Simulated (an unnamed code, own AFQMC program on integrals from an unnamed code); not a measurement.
# GaBN (doublet): AFQMC on the coupled-cluster ladder at angle B1–N2–Ga3 = 84.8°, cc-pVDZ

Aim: compute GaBN (doublet) with auxiliary-field quantum Monte Carlo on the same integrals as coupled cluster, and set the energies side by side.

Method: cc-pVDZ, frozen cores; program: unnamed code, Gaussian basis, and an in-house AFQMC program on its integrals; all values are calculated.

The runs, in order: PBE (unrestricted); r2SCAN (unrestricted); PBE0 (unrestricted); B3LYP (unrestricted); wB97M-V (unrestricted); B2PLYP (unrestricted); CCSD(T) on ROHF; CCSDT(Q) on ROHF; Phaseless AFQMC, CISD trial on ROHF; Phaseless AFQMC, single-determinant trial on ROHF; CCSD(T) on UHF; CCSDT(Q) on UHF; Phaseless AFQMC, CISD trial on UHF; Phaseless AFQMC, single-determinant trial on UHF.

12 further runs of the same task are left out: 4 that didn't finish, 8 set aside as unsound or not needed. Runs told in other sessions of the task aren't counted.

## Step 1: The geometry

The geometry derives from a PBE0/def2-TZVP stationary point (not a proven minimum). One angle is set to the value named; bond lengths are kept. No spin-orbit coupling is included. The filled d shell of Ga may be among the frozen orbitals whatever the setting's name suggests.

3 atoms, charge 0, spin multiplicity 2.

Atoms are counted from 1 here; the program's logs count them from 0.

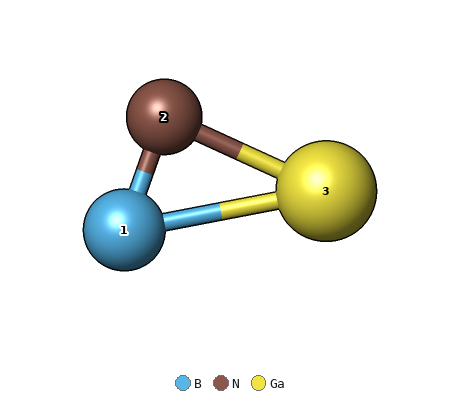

The structure; boron blue, nitrogen brown, gallium yellow; atoms are numbered from 1 in the order of the file.

Coordinates:

```xyz
3
BGaN
B    -0.19719    0.00000   -1.68738
N    -1.12912    0.00000   -0.83641
Ga    0.25740    0.00000    0.42966
```

## Step 2: PBE (unrestricted)

Input file in.yaml:

```yaml
crystal:
  periodic: [false, false, false]
  atoms:
    - {symbol: B, position_ang: [-0.197188, 0.000000, -1.687375]}
    - {symbol: N, position_ang: [-1.129119, 0.000000, -0.836406]}
    - {symbol: Ga, position_ang: [0.257405, 0.000000, 0.429664]}
basis:
  gaussian: {orbitals: cc-pVDZ}
magnetization: {spin_polarized: true, initial_magnetization: 1}
hamiltonian: {xc: {name: PBE}}
output: {orbitals: {seedname: orbitals}}
```

Run with:

```bash
> dft run in.yaml --threads 1 --pin off --events-out ev --progress --plain --max-ram 1382MiB
```

What it wrote:

```text
Functional definition: PBE
  name "PBE"
  cite "Perdew, Burke & Ernzerhof, Phys. Rev. Lett. 77, 3865 (1996) doi:10.1103/PhysRevLett.77.3865"
  parent pbe
  parameter kappa = 0.804
  parameter beta = 0.06672455060314922
  exchange = pbe_x(kappa = kappa, mu = beta*pi^2/3)
  correlation = pbe_c(beta = beta)
730 factors; their error is unknown
mean field evaluation 1: about -54516.9486 eV, gradient 5.1e1 eV
mean field evaluation 2: about -54370.2997 eV, gradient 1.2e2 eV
mean field evaluation 4: about -54523.6787 eV, gradient 2.6e1 eV
mean field evaluation 8: about -54530.6204 eV, gradient 7.4e-1 eV
mean field evaluation 16: about -54530.6019 eV, gradient 1.8e-3 eV
mean field evaluation 32: about -54528.5374 eV, gradient 9.0e0 eV
mean field -54530.60188699 eV, -2003.9626571774 hartree, gradient 4.3e-5 eV, S^2 0.762585; 1 other end points of the search recorded, 0 dependent functions left out
reference -54530.60191693 eV, -2003.9626582775 hartree; 22, 21 occupied and 33, 34 virtual orbitals, 730 factors
Total energy: -54530.60191693 eV, -2003.9626582775 hartree
```

Wall time 1.3 s (1 thread of Intel Xeon 6975P-C (Granite Rapids), shared host).

From the report: ⟨S²⟩ of the determinant 0.763 (pure doublet: 0.75).

## Step 3: r2SCAN (unrestricted)

Changes to in.yaml since step 2:

```diff
@@ -9,3 +9,2 @@
 magnetization: {spin_polarized: true, initial_magnetization: 1}
-hamiltonian: {xc: {name: PBE}}
-output: {orbitals: {seedname: orbitals}}
+hamiltonian: {xc: {name: r2SCAN}}
```

Same command.

What it wrote:

```text
Functional definition: r2SCAN
  name "r2SCAN"
  cite "Furness, Kaplan, Ning, Perdew & Sun, J. Phys. Chem. Lett. 11, 8208 (2020) doi:10.1021/acs.jpclett.0c02405"
  cite "Furness, Kaplan, Ning, Perdew & Sun, J. Phys. Chem. Lett. 11, 9248 (2020) doi:10.1021/acs.jpclett.0c03077"
  parent r2scan
  parameter k0 = 0.174
  parameter k1 = 0.065
  parameter a1 = 4.9479
  exchange = r2scan_x(k0 = k0, k1 = k1, a1 = a1)
  correlation = r2scan_c
730 factors; their error is unknown
mean field evaluation 1: about -54527.8251 eV, gradient 4.7e1 eV
mean field evaluation 2: about -54405.3311 eV, gradient 1.2e2 eV
mean field evaluation 4: about -54535.6654 eV, gradient 2.0e1 eV
mean field evaluation 8: about -54539.6653 eV, gradient 5.3e-1 eV
mean field evaluation 16: about -54539.6443 eV, gradient 1.6e-3 eV
mean field -54539.64426505 eV, -2004.2949584421 hartree, gradient 2.1e-5 eV, S^2 0.784518; 0 other end points of the search recorded, 0 dependent functions left out
reference -54539.64427640 eV, -2004.2949588589 hartree; 22, 21 occupied and 33, 34 virtual orbitals, 730 factors
Total energy: -54539.64427640 eV, -2004.2949588589 hartree
```

It took 2 s on 1 thread of Intel Xeon 6975P-C (Granite Rapids), shared host.

From the report: ⟨S²⟩ of the determinant 0.785 (pure doublet: 0.75).

## Step 4: PBE0 (unrestricted)

Changes to in.yaml since step 3:

```diff
@@ -9,2 +9,3 @@
 magnetization: {spin_polarized: true, initial_magnetization: 1}
-hamiltonian: {xc: {name: r2SCAN}}
+hamiltonian: {xc: {name: PBE0}}
+output: {orbitals: {seedname: orbitals}}
```

The command is unchanged.

What it wrote:

```text
Functional definition: PBE0
  name "PBE0"
  cite "Adamo & Barone, J. Chem. Phys. 110, 6158 (1999) doi:10.1063/1.478522"
  cite "Perdew, Burke & Ernzerhof, Phys. Rev. Lett. 77, 3865 (1996) doi:10.1103/PhysRevLett.77.3865"
  parent pbe
  parameter a = 0.25
  parameter kappa = 0.804
  parameter beta = 0.06672455060314922
  exchange = (1 - a)*pbe_x(kappa = kappa, mu = beta*pi^2/3) + a*exact_x
  correlation = pbe_c(beta = beta)
593 factors; integrals over basis functions are off by at most 7.6e-4 eV
mean field evaluation 1: about -54521.3149 eV, gradient 4.4e1 eV
mean field evaluation 2: about -54432.0875 eV, gradient 1.1e2 eV
mean field evaluation 4: about -54530.9068 eV, gradient 8.3e0 eV
mean field evaluation 8: about -54531.5138 eV, gradient 3.0e-1 eV
mean field evaluation 16: about -54531.5907 eV, gradient 2.9e-3 eV
mean field -54531.59068025 eV, -2003.9989946593 hartree, gradient 6.4e-5 eV, S^2 0.777435; 0 other end points of the search recorded, 0 dependent functions left out
reference -54531.59070285 eV, -2003.9989954899 hartree; 22, 21 occupied and 33, 34 virtual orbitals, 593 factors
Total energy: -54531.59070285 eV, -2003.9989954899 hartree
```

Wall time 1.2 s (1 thread of Intel Xeon 6975P-C (Granite Rapids), shared host).

From the report: ⟨S²⟩ of the determinant 0.777 (pure doublet: 0.75).

## Step 5: B3LYP (unrestricted)

Changes to in.yaml since step 4:

```diff
@@ -9,3 +9,2 @@
 magnetization: {spin_polarized: true, initial_magnetization: 1}
-hamiltonian: {xc: {name: PBE0}}
-output: {orbitals: {seedname: orbitals}}
+hamiltonian: {xc: {name: B3LYP}}
```

The command is unchanged.

What it wrote (excerpt; [...] marks lines left out):

```text
Functional definition: B3LYP
  name "B3LYP"
  cite "Stephens, Devlin, Chabalowski & Frisch, J. Phys. Chem. 98, 11623 (1994) doi:10.1021/j100096a001"
  cite "Becke, Phys. Rev. A 38, 3098 (1988) doi:10.1103/PhysRevA.38.3098"
  cite "Lee, Yang & Parr, Phys. Rev. B 37, 785 (1988) doi:10.1103/PhysRevB.37.785"
  cite "Vosko, Wilk & Nusair, Can. J. Phys. 58, 1200 (1980) doi:10.1139/p80-159"
[...]
593 factors; integrals over basis functions are off by at most 7.6e-4 eV
[...]
mean field -54542.64911599 eV, -2004.4053846772 hartree, gradient 5.8e-5 eV, S^2 0.766035; 0 other end points of the search recorded, 0 dependent functions left out
reference -54542.64930303 eV, -2004.4053915510 hartree; 22, 21 occupied and 33, 34 virtual orbitals, 593 factors
Total energy: -54542.64930303 eV, -2004.4053915510 hartree
```

It took 1.2 s on 1 thread of Intel Xeon 6975P-C (Granite Rapids), shared host.

From the report: ⟨S²⟩ of the determinant 0.766 (pure doublet: 0.75).

## Step 6: wB97M-V (unrestricted)

Changes to in.yaml since step 5:

```diff
@@ -9,2 +9,3 @@
 magnetization: {spin_polarized: true, initial_magnetization: 1}
-hamiltonian: {xc: {name: B3LYP}}
+hamiltonian: {xc: {name: wB97M-V}}
+output: {orbitals: {seedname: orbitals}}
```

The command is unchanged.

What it wrote (excerpt; [...] marks lines left out):

```text
Functional definition: wB97M-V
  name "wB97M-V"
  cite "Mardirossian & Head-Gordon, J. Chem. Phys. 144, 214110 (2016) doi:10.1063/1.4952647"
  cite "Becke, J. Chem. Phys. 107, 8554 (1997) doi:10.1063/1.475007"
  cite "Vydrov & Van Voorhis, J. Chem. Phys. 133, 244103 (2010) doi:10.1063/1.3521275"
  # Of w^i u^j: cxij and so on, Table III.
[...]
  gx(w, u) = 1 - cx + cx01*u + cx10*w
  gss(w, u) = css00 + css04*u^4 + css10*w + css20*w^2 + css43*w^4*u^3
  gos(w, u) = cos00 + cos10*w + (cos20 + cos21*u)*w^2 + (cos60 + cos61*u)*w^6
[...]
      + integral(e_c_pw_mod_opposite_spin*gos(b97_w_opposite, b97_u_opposite)) + vv10(b, c)
593 factors; integrals over basis functions are off by at most 7.6e-4 eV
158 factors; integrals over basis functions are off by at most 5.4e-6 eV
[...]
mean field -54537.82024673 eV, -2004.2279270052 hartree, gradient 3.5e-5 eV, S^2 0.774754; 2 other end points of the search recorded, 0 dependent functions left out
reference -54537.82028101 eV, -2004.2279282648 hartree; 22, 21 occupied and 33, 34 virtual orbitals, 593 factors
Total energy: -54537.82028101 eV, -2004.2279282648 hartree
```

It took 5.5 s on 1 thread of Intel Xeon 6975P-C (Granite Rapids), shared host; peak memory 0.25 GiB.

From the report: ⟨S²⟩ of the determinant 0.775 (pure doublet: 0.75).

## Step 7: B2PLYP (unrestricted)

Changes to in.yaml since step 6:

```diff
@@ -9,3 +9,3 @@
 magnetization: {spin_polarized: true, initial_magnetization: 1}
-hamiltonian: {xc: {name: wB97M-V}}
-output: {orbitals: {seedname: orbitals}}
+hamiltonian: {xc: {name: B2PLYP}}
+correlation: {electrons: outside_noble_gas}
```

Same command.

What it wrote (excerpt; [...] marks lines left out):

```text
Functional definition: B2PLYP
  name "B2PLYP"
  cite "Grimme, J. Chem. Phys. 124, 034108 (2006) doi:10.1063/1.2148954"
  cite "Becke, Phys. Rev. A 38, 3098 (1988) doi:10.1103/PhysRevA.38.3098"
  cite "Lee, Yang & Parr, Phys. Rev. B 37, 785 (1988) doi:10.1103/PhysRevB.37.785"
[...]
593 factors; integrals over basis functions are off by at most 7.6e-4 eV
[...]
mean field -54525.25782384 eV, -2003.7662664791 hartree, gradient 5.3e-6 eV, S^2 0.795305; 1 other end points of the search recorded, 0 dependent functions left out
16 core orbitals not correlated: weight in the atoms' cores, before any rotation towards them, 0.776 or more for the frozen orbitals, at most 0.221 for the correlated occupied ones
reference -54525.25794281 eV, -2003.7662708510 hartree; 6, 5 occupied and 33, 34 virtual orbitals, 593 factors
second order -9.61863875 eV of doubles, -0.00000000 eV of singles
Total energy: -54527.85497527 eV, -2003.8617100336 hartree
```

It took 2.3 s on 1 thread of Intel Xeon 6975P-C (Granite Rapids), shared host.

From the report: ⟨S²⟩ of the determinant 0.795 (pure doublet: 0.75).

## Step 8: CCSD(T) on ROHF

Changes to in.yaml since step 7:

```diff
@@ -8,4 +8,3 @@
   gaussian: {orbitals: cc-pVDZ}
-magnetization: {spin_polarized: true, initial_magnetization: 1}
-hamiltonian: {xc: {name: B2PLYP}}
-correlation: {electrons: outside_noble_gas}
+magnetization: {spin_polarized: false, initial_magnetization: 1}
+correlation: {method: ccsd_t, electrons: outside_noble_gas, hamiltonian_folder: ham}
```

Launched as before.

What it wrote (excerpt; [...] marks lines left out):

```text
Functional definition: HF
  name "HF"
  cite "Fock, Z. Phys. 61, 126 (1930) doi:10.1007/BF01340294"
  parent pbe
[...]
593 factors; integrals over basis functions are off by at most 7.6e-4 eV
[...]
mean field -54484.95369379 eV, -2002.2851170187 hartree, gradient 7.8e-6 eV, S^2 0.750000; 6 other end points of the search recorded, 0 dependent functions left out
[...]
determinant -54484.95369379 eV, -2002.2851170187 hartree, with singles and doubles -54492.82728780 eV, -2002.5744662618 hartree
determinant -54483.03028533 eV, -2002.2144330615 hartree, with singles and doubles -54490.23796952 eV, -2002.4793105698 hartree
16 core orbitals not correlated: weight in the atoms' cores, before any rotation towards them, 0.862 or more for the frozen orbitals, at most 0.136 for the correlated occupied ones
reference -54484.95369379 eV, -2002.2851170187 hartree; 6, 5 occupied and 33, 34 virtual orbitals, 593 factors
second order -7.37403930 eV of doubles, -0.04125561 eV of singles
cycle   1  -7.87260197 eV  change    9.9e-4 eV  update   6.7e-3
[...]
cycle  11  -7.88194722 eV  change    3.0e-6 eV  update   5.3e-6
perturbative correction -0.40587235 eV, -0.0149155339 hartree
Total energy: -54493.24151336 eV, -2002.5896887703 hartree
```

Wall time 6 s (1 thread of Intel Xeon 6975P-C (Granite Rapids), shared host).

From the report: correlation -8.2878 eV; T1 0.051; largest double amplitude 0.08.

This run also writes the integrals to the folder ham.

## Step 9: CCSDT(Q) on ROHF

Changes to in.yaml since step 8:

```diff
@@ -9,2 +9,2 @@
 magnetization: {spin_polarized: false, initial_magnetization: 1}
-correlation: {method: ccsd_t, electrons: outside_noble_gas, hamiltonian_folder: ham}
+correlation: {method: ccsdt_q, electrons: outside_noble_gas}
```

The command is unchanged.

What it wrote (excerpt; [...] marks lines left out):

```text
Functional definition: HF
  name "HF"
  cite "Fock, Z. Phys. 61, 126 (1930) doi:10.1007/BF01340294"
  parent pbe
[...]
1080 factors; integrals over basis functions are off by at most 1.5e-7 eV
[...]
mean field -54484.95391864 eV, -2002.2851252818 hartree, gradient 8.4e-6 eV, S^2 0.750000; 6 other end points of the search recorded, 0 dependent functions left out
[...]
determinant -54484.95391864 eV, -2002.2851252818 hartree, with singles and doubles -54492.82751171 eV, -2002.5744744902 hartree
determinant -54483.03051405 eV, -2002.2144414669 hartree, with singles and doubles -54490.23820306 eV, -2002.4793191523 hartree
16 core orbitals not correlated: weight in the atoms' cores, before any rotation towards them, 0.862 or more for the frozen orbitals, at most 0.136 for the correlated occupied ones
reference -54484.95391864 eV, -2002.2851252818 hartree; 6, 5 occupied and 33, 34 virtual orbitals, 1080 factors
second order -7.37404503 eV of doubles, -0.04125579 eV of singles
cycle   1  -7.35659228 eV  change    6.0e-2 eV  update   1.3e-1
[...]
cycle  25  -8.31881480 eV  change    5.8e-7 eV  update   5.8e-7
perturbative correction -0.03841965 eV, -0.0014118962 hartree
Total energy: -54493.31115309 eV, -2002.5922479832 hartree
```

Run time: 25 s. Hardware: 1 thread of Intel Xeon 6975P-C (Granite Rapids), shared host; peak memory 0.53 GiB.

From the report: correlation -8.3572 eV; T1 0.057; largest double amplitude 0.09.

## Step 10: Phaseless AFQMC, CISD trial on ROHF

It reads the integrals that the CCSD(T) run on this determinant wrote.

Run with:

```bash
> afqmc ham --method phaseless --trial cisd --walkers 60 --populations 1 --least-time 40 --time-step 0.005 --steps-per-block 50 --equilibration-blocks 28 --max-blocks 300 --target-error 0.0004 --factor-cut 1e-05 --start spin_pure --seed 1301 --release-times 0.24,0.51,0.99,1.62,2.4 --release-step 0.03 --release-every 4 --taylor-order 6
```

What it wrote:

```text
orbitals 39  electrons 6 5  factors 322 of 593
reference energy -2002.28511702 Eh
CCSD correlation -0.28965595 Eh in 17 cycles, weight of the determinant in the CISD state 0.8105
energy of the start -2002.574773 Eh
 block  time / (1/Eh)  mean weight  energy / Eh
     1     0.250  0.9991  -2002.570972
     2     0.500  1.0019  -2002.572456
     3     0.750  0.9999  -2002.572141
     4     1.000  0.9991  -2002.586609
     5     1.250  0.9992  -2002.584353
     6     1.500  0.9983  -2002.585246
     7     1.750  1.0005  -2002.586130
     8     2.000  0.9982  -2002.586155
     9     2.250  1.0011  -2002.586723
    10     2.500  0.9973  -2002.580094
    17     4.250  0.9998  -2002.593473
    25     6.250  0.9998  -2002.582305
    33     8.250  0.9974  -2002.587323
    41    10.250  1.0002  -2002.580876
    49    12.250  1.0020  -2002.588101
    57    14.250  1.0003  -2002.586683
    65    16.250  1.0014  -2002.581276
    73    18.250  0.9995  -2002.586673
    81    20.250  1.0005  -2002.599792
    89    22.250  1.0000  -2002.597417
    97    24.250  1.0004  -2002.585030
   105    26.250  1.0004  -2002.611641
   113    28.250  0.9986  -2002.587102
   121    30.250  0.9989  -2002.589402
   129    32.250  0.9998  -2002.595205
   137    34.250  1.0023  -2002.583629
   145    36.250  1.0024  -2002.604426
   153    38.250  0.9991  -2002.585217
   161    40.250  1.0007  -2002.600638
   169    42.250  1.0001  -2002.587563
   177    44.250  0.9997  -2002.591079
   185    46.250  0.9990  -2002.582718
   193    48.250  0.9976  -2002.587602
   201    50.250  0.9989  -2002.584027
   209    52.250  1.0007  -2002.576990
   217    54.250  0.9974  -2002.580864
   225    56.250  1.0033  -2002.582001
   233    58.250  1.0008  -2002.582994
   241    60.250  1.0000  -2002.578548
   249    62.250  0.9988  -2002.594055
   257    64.250  1.0001  -2002.597094
   265    66.250  1.0023  -2002.591366
   273    68.250  1.0016  -2002.591489
   281    70.250  1.0005  -2002.586142
   289    72.250  1.0020  -2002.585282
   297    74.250  1.0006  -2002.586138
   305    76.250  1.0029  -2002.601494
   313    78.250  1.0031  -2002.600825
   321    80.250  0.9999  -2002.590687
blocks merged  error / Eh  count
     1  0.000727  300
     2  0.000925  150
     4  0.001113  75
     8  0.001391  37
    16  0.001265  18
    32  0.001498  9
released: time / (1/Eh)  energy / Eh  error  mean overlap
  0.24  -2002.592581  0.001279  1.0040
  0.51  -2002.591586  0.000740  1.0182
  0.99  -2002.590831  0.000964  1.0277
  1.62  -2002.591214  0.001137  1.0302
  2.40  -2002.593957  0.001767  1.0351
energy -2002.591537 +/- 0.001391 Eh
```

Energy -54493.2918 ± 0.0379 eV. The run doesn't count as converged. Caveats: constraint bias not in the error; error above the target.

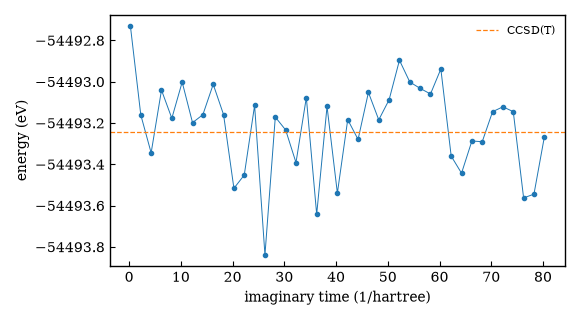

Block energies along the walk.

## Step 11: Phaseless AFQMC, single-determinant trial on ROHF

It reads the integrals that the CCSD(T) run on this determinant wrote.

Run with:

```bash
> afqmc ham --method phaseless --trial hf --walkers 120 --populations 1 --least-time 40 --time-step 0.005 --steps-per-block 20 --equilibration-blocks 112 --max-blocks 600 --target-error 0.0012000000000000001 --factor-cut 1e-05 --start spin_pure --seed 8277 --taylor-order 6
```

What it wrote:

```text
orbitals 39  electrons 6 5  factors 322 of 593
reference energy -2002.28511702 Eh
CCSD correlation -0.28965595 Eh in 17 cycles, weight of the determinant in the CISD state 0.8105
energy of the start -2002.285117 Eh
 block  time / (1/Eh)  mean weight  energy / Eh
     1     0.100  1.0029  -2002.342573
     2     0.200  1.0016  -2002.405774
     3     0.300  1.0020  -2002.446354
     4     0.400  1.0029  -2002.467176
     5     0.500  1.0005  -2002.476116
     6     0.600  1.0017  -2002.484842
     7     0.700  0.9989  -2002.486578
     8     0.800  1.0027  -2002.509545
     9     0.900  1.0026  -2002.512363
    10     1.000  1.0008  -2002.527311
    18     1.800  0.9988  -2002.588585
    35     3.500  0.9997  -2002.574638
    52     5.200  0.9999  -2002.571112
    69     6.900  1.0022  -2002.552110
    86     8.600  1.0008  -2002.570101
   103    10.300  0.9995  -2002.570978
   120    12.000  1.0005  -2002.603703
   137    13.700  1.0020  -2002.593710
   154    15.400  0.9991  -2002.650534
   171    17.100  1.0018  -2002.605793
   188    18.800  0.9981  -2002.588711
   205    20.500  1.0003  -2002.634789
   222    22.200  1.0012  -2002.578157
   239    23.900  0.9989  -2002.562896
   256    25.600  0.9997  -2002.541020
   273    27.300  0.9987  -2002.582766
   290    29.000  1.0012  -2002.543157
   307    30.700  0.9999  -2002.637552
   324    32.400  0.9983  -2002.583396
   341    34.100  1.0010  -2002.676633
   358    35.800  1.0000  -2002.580800
   375    37.500  0.9978  -2002.562920
   392    39.200  1.0009  -2002.602873
   409    40.900  0.9913  -2002.597905
   426    42.600  1.0008  -2002.596189
   443    44.300  1.0003  -2002.569740
   460    46.000  1.0019  -2002.547805
   477    47.700  1.0007  -2002.570906
   494    49.400  1.0000  -2002.590847
   511    51.100  0.9954  -2002.618481
   528    52.800  1.0002  -2002.652142
   545    54.500  1.0003  -2002.619993
   562    56.200  1.0025  -2002.572306
   579    57.900  0.9998  -2002.612144
   596    59.600  0.9988  -2002.589517
   613    61.300  1.0000  -2002.624139
   630    63.000  1.0030  -2002.623567
   647    64.700  0.9977  -2002.582999
   664    66.400  0.9985  -2002.557476
   681    68.100  0.9989  -2002.552375
   698    69.800  1.0004  -2002.623289
blocks merged  error / Eh  count
     1  0.001401  600
     2  0.001859  300
     4  0.002465  150
     8  0.003166  75
    16  0.004171  37
    32  0.005058  18
    64  0.005134  9
energy -2002.592554 +/- 0.005058 Eh
```

Energy -54493.3195 ± 0.1376 eV. The run doesn't count as converged. Caveats: constraint bias not in the error; error above the target.

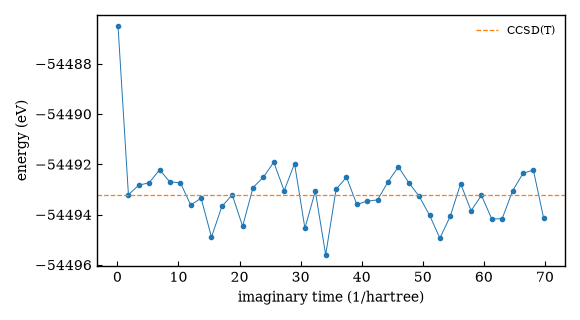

Block energies along the walk.

[end of part 1 of 2]
